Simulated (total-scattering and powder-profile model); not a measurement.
# CaCrO₃ on a powder diffractometer, simulated

CaCrO₃ in the orthorhombic space group Pnma; a = 5.472 Å, b = 7.549 Å and c = 5.333 Å (computed by DFT). The scan is simulated, not measured: kinematic lines for Cu Kα₁ and Kα₂ radiation, an instrument's peak width, crystallites of 60 nm, a background and counting noise; each point is the mean of three steps.

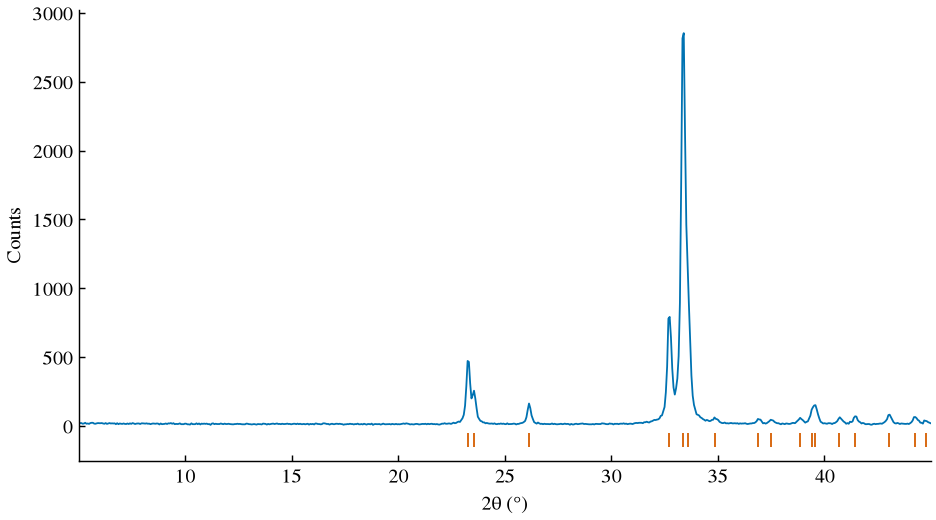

The ticks mark the lines that reach 0.4 % of the strongest. Of the eight that reach 3 % of the strongest, six form maxima of their own and two merge with neighbours. The highest peak, at 33.37°, is (121) with d = 2.685 Å. Kα₂ sets a second peak of half the height beside each line, 0.09° higher for (002) at 33.6°, where a line is 0.18° wide, so that the two merge.
